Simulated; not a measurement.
## Single-point calculation of Gd3Sn7 (part 1 of 2)

Gd3Sn7 (Cmmm, 10 atoms in the cell), computed with DFT, RPBE, plane waves, PAW, spin-polarised.

The structure derives from an entry of the Crystallography Open Database.

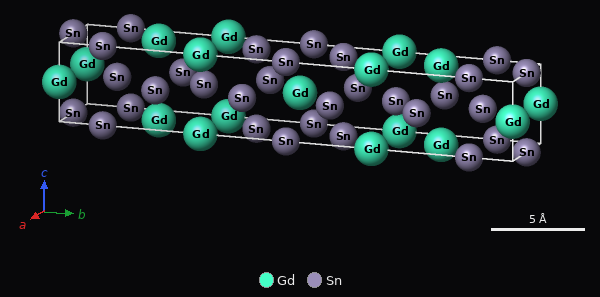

*The input geometry (spheres-only view of the cell 2 times as large as that of the calculation, set on its symmetry axes, seen slightly off an axis). An atom can appear more than once, as a periodic image.*

The input
```yaml
crystal:
  lattice:
    - [2.1838194032, -13.1032635993, 0.0]
    - [2.1838194032, 13.1032635993, 0.0]
    - [0.0, 0.0, 4.4245263499]
  atoms:
    - { symbol: Gd, position: [0.0, 0.0, 0.5], spin: 7.66 }
    - { symbol: Gd, position: [0.6886235228, 0.3113764772, 0.0], spin: 7.68 }
    - { symbol: Gd, position: [0.3113764772, 0.6886235228, 0.0], spin: 7.68 }
    - { symbol: Sn, position: [0.7882521744, 0.2117478256, 0.5] }
    - { symbol: Sn, position: [0.2117478256, 0.7882521744, 0.5] }
    - { symbol: Sn, position: [0.9039628231, 0.0960371769, 0.0] }
    - { symbol: Sn, position: [0.0960371769, 0.9039628231, 0.0] }
    - { symbol: Sn, position: [0.5967939989, 0.4032060011, 0.5] }
    - { symbol: Sn, position: [0.4032060011, 0.5967939989, 0.5] }
    - { symbol: Sn, position: [0.5, 0.5, 0.0] }
basis:
  ecutwfc: 420
  xc_grid: 3
kpoints:
  mp_grid: { grid: [5, 5, 5] }
hamiltonian:
  xc: rpbe
scf:
  occupations: { method: gaussian, width: 0.05 }
  lower_state_search: "off"
output:
  forces: true
  eigenvalues: true
  stress: true
magnetization:
  spin_polarized: true
```

Hardware: 8 threads of Intel Xeon (Granite Rapids), 32 GiB of memory available, shared host.

Launch command:
```bash
dft run input.yaml --threads 8 --pin off --max-ram 14336MiB --backend cpu --events-out ev --progress --plain --runs-dir out
```

The program's output
```
basis.fft_grid_basis auto: the FFT boxes are laid along the combinations [[1, 1, 0], [0, 1, 0], [0, 0, 1]] of the cell's own vectors, 4.368, 13.284 and 4.425 Å long. The dense box has 30×90×30 points. Along the cell's own vectors, as sized, it would have 90×90×30, 3.00 times as many. Of the 8 symmetry operations that the crystal satisfies within crystal.symmetry.tolerance (time reversal apart; of a slab, those that keep its plane) the dense box along the cell's own vectors carries 8, and the one as laid loses 4 of those. basis.fft_grid_basis: typed keeps the cell's own vectors: state it where this run's energies or levels are differenced outside the engine with another run's, or held beside a run that keeps those vectors.
Engine: dft, x86_64-unknown-linux-gnu
Pseudopotentials: kind: paw
Pseudopotential: Gd, paw, valence charge 18, recommended cutoff 420 eV (normal), Gd.paw
Pseudopotential: Sn, paw, valence charge 14, recommended cutoff 420 eV (normal), Sn.paw
Functional definition: RPBE
  parameter kappa = 0.804
  parameter beta = 0.06672455060314922
  exchange = rpbe_x(kappa = kappa, mu = beta*pi^2/3)
  correlation = pbe_c(beta = beta)
Crystal: 10 atoms, lattice volume = 253.217 Å³
Basis set: ecut = 420 eV, 4987 PW (Γ), FFT grids on a1+a2, a2, a3, exchange–correlation on 90×270×90 points (27 copies of the dense FFT grid, shifted against one another)
Bands: 106, of which v1, the nominal top of the filled ones, is band 76 counted from 1 (75 counted from 0)
Symmetry: 8 space group operations
Space group: Cmmm (ITA 65), of the structure as read, at distance tolerance 6.3e-5 Å
Magnetic group: BNS 65.481 (UNI 579), of the structure as read, at distance tolerance 6.3e-5 Å
k-points: 27 of 125
Non-local potential: Gd, projectors of the file, l = 0: 3, l = 1: 2, l = 2: 2, l = 3: 3
Non-local potential: Sn, projectors of the file, l = 0: 2, l = 1: 2, l = 2: 2, l = 3: 2
PAW form: soft (Blöchl's): semilocal exchange-correlation on the pseudo side does not see the compensation charge
PAW frozen core: Gd, regenerated for the run's functional, and the local potential with it (the file was generated under x = pbe(κ = 0.804, μ = 0.2195149727645171), c = pbe(β = 0.06672455060314922))
PAW frozen core: Sn, regenerated for the run's functional, and the local potential with it (the file was generated under x = pbe(κ = 0.804, μ = 0.2195149727645171), c = pbe(β = 0.06672455060314922))
PAW one-centre angular grid: Gd, 590 points (default); XC on 64 Gauss nodes
PAW one-centre angular grid: Sn, 590 points (default); XC on 64 Gauss nodes
Initial density: superposition of atomic densities (chi_scale 0.1, normalization cell, long waves kept (reshape's long-wave potential 0.43 eV rms))
Starting moments: Σ|m| = 23.02 μB on 3 of 10 sites
Initial wavefunctions: pseudopotential atomic-orbital guess
Functional: x = rpbe, c = pbe(β = 0.06672455060314922)
SCF iter   1: F=—  HF=-70263.075195 eV  |F-HF|=—  |Δ(HF+E_count)|=         —  Δρ=1.73e-1 (↑1.37e-1 ↓1.73e-1)  dr2=3.67e2  dr2_m=2.45e1  M=17.484 μB ∫|m|=17.596 μB  β_m=0.05  ethr=3.10e-3  ⟨swp⟩=6.2  Hψ=22198  notcnv=0  defer=37
Mixer restart at iter 1: flushing history
preconditioner: auto → Kerker (q_TF=auto, 2.506 Å⁻¹)  [metal: Δε(μ)=0.001 eV  Ē_g=15.487 eV  σ=0.050 eV  W_gap=0.02  n_scr=68 (ndim 8)  ℏωp=28.2 eV  f_vac=0.000  D(μ)=80.59/eV (n_scr^D=1884)]
spin=Collinear: Kerker preconditioning applied to the charge; magnetization (m = ρ↑ − ρ↓) channel mixes plain (no charge-response kernel on spin).
SCF iter   2: F=—  HF=-70260.337039 eV  |F-HF|=—  |Δ(HF+E_count)|=    2.74e0  Δρ=1.46e-1 (↑1.24e-1 ↓1.46e-1)  dr2=3.37e1  dr2_m=3.85e1  M=21.022 μB ∫|m|=21.747 μB  β_m=0.01  ethr=3.10e-3  ⟨swp⟩=3.6  Hψ=10628  notcnv=0  defer=793
Mixer restart at iter 2: flushing history
SCF iter   3: F=—  HF=-70260.198942 eV  |F-HF|=—  |Δ(HF+E_count)|=   1.38e-1  Δρ=1.47e-1 (↑1.23e-1 ↓1.47e-1)  dr2=2.58e1  dr2_m=4.06e1  M=21.395 μB ∫|m|=22.311 μB  β_m=0.05  ethr=3.10e-3  ⟨swp⟩=1.9  Hψ=7162  notcnv=0  defer=734
Mixer restart at iter 3: flushing history
SCF iter   4: F=—  HF=-70260.362643 eV  |F-HF|=—  |Δ(HF+E_count)|=   1.64e-1  Δρ=1.45e-1 (↑1.18e-1 ↓1.45e-1)  dr2=3.09e1  dr2_m=3.95e1  M=21.667 μB ∫|m|=22.654 μB  β_m=0.12  ethr=3.10e-3  ⟨swp⟩=1.7  Hψ=5606  notcnv=0  defer=734
Mixer restart at iter 4: flushing history
SCF iter   5: F=—  HF=-70260.223849 eV  |F-HF|=—  |Δ(HF+E_count)|=   1.39e-1  Δρ=1.27e-1 (↑1.04e-1 ↓1.27e-1)  dr2=2.97e1  dr2_m=3.04e1  M=21.467 μB ∫|m|=22.431 μB  β_m=0.21  ethr=3.10e-3  ⟨swp⟩=1.4  Hψ=6170  notcnv=0  defer=717
Mixer restart at iter 5: flushing history
SCF iter   6: F=—  HF=-70259.786551 eV  |F-HF|=—  |Δ(HF+E_count)|=   4.37e-1  Δρ=1.02e-1 (↑8.30e-2 ↓1.02e-1)  dr2=2.80e1  dr2_m=1.93e1  M=21.288 μB ∫|m|=22.183 μB  β_m=0.36  ethr=3.10e-3  ⟨swp⟩=1.5  Hψ=5442  notcnv=0  defer=717
Mixer restart at iter 6: flushing history
SCF iter   7: F=—  HF=-70258.868845 eV  |F-HF|=—  |Δ(HF+E_count)|=   9.18e-1  Δρ=6.91e-2 (↑5.50e-2 ↓6.91e-2)  dr2=2.42e1  dr2_m=8.44e0  M=20.962 μB ∫|m|=21.829 μB  β_m=0.78  ethr=3.10e-3  ⟨swp⟩=1.9  Hψ=7775  notcnv=0  defer=720
Mixer restart at iter 7: flushing history
SCF iter   8: F=—  HF=-70257.606784 eV  |F-HF|=—  |Δ(HF+E_count)|=    1.26e0  Δρ=2.88e-2 (↑1.69e-2 ↓2.88e-2)  dr2=1.62e1  dr2_m=8.72e-1  M=20.814 μB ∫|m|=21.599 μB  β_m=0.30  ethr=3.10e-3  ⟨swp⟩=2.1  Hψ=10626  notcnv=0  defer=743
Mixer restart at iter 8: flushing history
spin-set hold released at iteration 8 (site moments contracting): the magnetisation degrees of freedom join the quasi-Newton model from the next iteration; the mixer history was flushed
SCF iter   9: F=—  HF=-70261.050475 eV  |F-HF|=—  |Δ(HF+E_count)|=    3.44e0  Δρ=2.42e-2 (↑1.35e-2 ↓2.42e-2)  dr2=1.09e1  dr2_m=6.14e-1  M=20.923 μB ∫|m|=21.661 μB  β_m=0.65  ethr=3.10e-3  ⟨swp⟩=2.1  Hψ=7126  notcnv=0  defer=752
SCF iter  10: F=—  HF=-70264.508818 eV  |F-HF|=—  |Δ(HF+E_count)|=    3.46e0  Δρ=6.64e-2 (↑4.91e-3 ↓6.64e-2)  dr2=1.67e1  dr2_m=2.39e0  M=19.978 μB ∫|m|=20.578 μB  β_m=0.47  ethr=3.10e-3  ⟨swp⟩=2.9  Hψ=11376  notcnv=0  defer=759
SCF iter  11: F=—  HF=-70264.108230 eV  |F-HF|=—  |Δ(HF+E_count)|=   4.01e-1  Δρ=7.96e-3 (↑3.50e-3 ↓7.96e-3)  dr2=1.35e0  dr2_m=1.62e-2  M=21.155 μB ∫|m|=21.709 μB  β_m=0.48  ethr=3.10e-3  ⟨swp⟩=3.1  Hψ=10081  notcnv=0  defer=757
SCF iter  12: F=—  HF=-70264.058408 eV  |F-HF|=—  |Δ(HF+E_count)|=   4.98e-2  Δρ=7.67e-3 (↑2.02e-3 ↓7.67e-3)  dr2=1.05e0  dr2_m=2.44e-2  M=21.102 μB ∫|m|=21.629 μB  β_m=0.43  ethr=8.85e-4  ⟨swp⟩=1.9  Hψ=6873  notcnv=0  defer=738
SCF iter  13: F=—  HF=-70264.018054 eV  |F-HF|=—  |Δ(HF+E_count)|=   4.04e-2  Δρ=7.64e-3 (↑1.22e-3 ↓7.64e-3)  dr2=4.54e-1  dr2_m=2.94e-2  M=21.114 μB ∫|m|=21.636 μB  β_m=0.33  ethr=6.90e-4  ⟨swp⟩=2.3  Hψ=5930  notcnv=0  defer=738
SCF iter  14: F=—  HF=-70263.982002 eV  |F-HF|=—  |Δ(HF+E_count)|=   3.61e-2  Δρ=6.35e-3 (↑6.39e-4 ↓6.35e-3)  dr2=2.36e-1  dr2_m=2.55e-2  M=21.053 μB ∫|m|=21.568 μB  β_m=0.42  ethr=2.99e-4  ⟨swp⟩=2.4  Hψ=6085  notcnv=0  defer=744
SCF iter  15: F=—  HF=-70263.965951 eV  |F-HF|=—  |Δ(HF+E_count)|=   1.61e-2  Δρ=2.86e-3 (↑3.79e-4 ↓2.86e-3)  dr2=4.54e-2  dr2_m=4.94e-3  M=21.015 μB ∫|m|=21.540 μB  β_m=0.49  ethr=1.56e-4  ⟨swp⟩=2.3  Hψ=7279  notcnv=0  defer=747
SCF iter  16: F=—  HF=-70263.963722 eV  |F-HF|=—  |Δ(HF+E_count)|=   2.23e-3  Δρ=1.79e-3 (↑1.78e-4 ↓1.79e-3)  dr2=1.36e-2  dr2_m=1.76e-3  M=21.004 μB ∫|m|=21.530 μB  β_m=0.39  ethr=2.99e-5  ⟨swp⟩=1.0  Hψ=5153  notcnv=0  defer=747
SCF iter  17: F=—  HF=-70263.962708 eV  |F-HF|=—  |Δ(HF+E_count)|=   1.01e-3  Δρ=1.18e-3 (↑9.41e-5 ↓1.18e-3)  dr2=5.14e-3  dr2_m=8.22e-4  M=21.001 μB ∫|m|=21.528 μB  β_m=0.48  ethr=8.97e-6  ⟨swp⟩=1.5  Hψ=5239  notcnv=0  defer=747
SCF iter  18: F=—  HF=-70263.962837 eV  |F-HF|=—  |Δ(HF+E_count)|=   1.29e-4  Δρ=1.36e-3 (↑2.06e-4 ↓1.36e-3)  dr2=8.84e-3  dr2_m=9.46e-4  M=20.980 μB ∫|m|=21.510 μB  β_m=0.39  ethr=3.38e-6  ⟨swp⟩=2.0  Hψ=9779  notcnv=0  defer=747
SCF iter  19: F=—  HF=-70263.962136 eV  |F-HF|=—  |Δ(HF+E_count)|=   7.01e-4  Δρ=4.98e-4 (↑9.97e-5 ↓4.98e-4)  dr2=1.29e-3  dr2_m=1.25e-4  M=20.987 μB ∫|m|=21.517 μB  β_m=0.70  ethr=3.38e-6  ⟨swp⟩=2.0  Hψ=6671  notcnv=0  defer=748
SCF iter  20: F=—  HF=-70263.962063 eV  |F-HF|=—  |Δ(HF+E_count)|=   7.30e-5  Δρ=2.37e-4 (↑3.66e-5 ↓2.37e-4)  dr2=2.72e-4  dr2_m=2.65e-5  M=20.988 μB ∫|m|=21.517 μB  β_m=0.40  ethr=8.46e-7  ⟨swp⟩=1.1  Hψ=4966  notcnv=0  defer=748
SCF iter  21: F=—  HF=-70263.962036 eV  |F-HF|=—  |Δ(HF+E_count)|=   2.71e-5  Δρ=3.54e-5 (↑7.43e-6 ↓3.54e-5)  dr2=5.09e-6  dr2_m=6.47e-7  M=20.989 μB ∫|m|=21.518 μB  β_m=0.70  ethr=1.79e-7  ⟨swp⟩=1.8  Hψ=7179  notcnv=0  defer=748
SCF iter  22: F=—  HF=-70263.961977 eV  |F-HF|=—  |Δ(HF+E_count)|=   5.84e-5  Δρ=1.29e-5 (↑4.02e-6 ↓1.29e-5)  dr2=9.68e-7  dr2_m=7.38e-8  M=20.989 μB ∫|m|=21.519 μB  β_m=0.85  ethr=3.35e-9  ⟨swp⟩=1.9  Hψ=5920  notcnv=0  defer=748
SCF iter  23: F=—  HF=-70263.961977 eV  |F-HF|=—  |Δ(HF+E_count)|=   9.72e-9  Δρ=4.90e-6 (↑2.32e-6 ↓4.90e-6)  dr2=2.65e-7  dr2_m=9.19e-9  M=20.989 μB ∫|m|=21.519 μB  β_m=0.71  ethr=6.37e-10  ⟨swp⟩=2.0  Hψ=8951  notcnv=0  defer=748
SCF iter  24: F=—  HF=-70263.961977 eV  |F-HF|=—  |Δ(HF+E_count)|=   1.48e-8  Δρ=3.85e-6 (↑1.79e-6 ↓3.85e-6)  dr2=1.05e-7  dr2_m=4.54e-9  M=20.989 μB ∫|m|=21.519 μB  β_m=0.60  ethr=1.74e-10  ⟨swp⟩=2.0  Hψ=9061  notcnv=0  defer=748
SCF iter  25: F=-70263.961977 eV  HF=-70263.961977 eV  |F-HF|=3.38e-8  |Δ(HF+E_count)|=   1.79e-8  Δρ=1.79e-6 (↑5.83e-7 ↓1.79e-6)  dr2=4.00e-8  dr2_m=1.36e-9  M=20.989 μB ∫|m|=21.519 μB  ethr=6.58e-11  ⟨swp⟩=11.7  Hψ=26702  notcnv=0
SCF 1 converged in 25 iterations: F = -70263.961977 eV  dr2 = 4.00e-8
  greatest PAW one-centre occupation: 0.999 electrons in one spin orbital (limit 2), on the Gd atom at site 0 (counted from 0), in its partial waves of l = 0
```

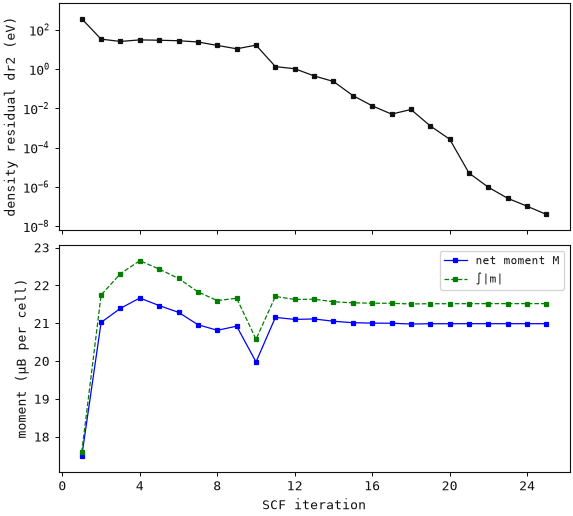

*Convergence of the self-consistent field: density residual dr2 and magnetic moment against the SCF iteration.*

The residual falls almost steadily, with no more than small rises. The net moment goes from 17.5 to 21.0 μB per cell.

The run behind this (10 atoms in its input) needed 16 s on 8 threads of Intel Xeon 6975P-C (Granite Rapids). The machine was shared, and the program was a development build.
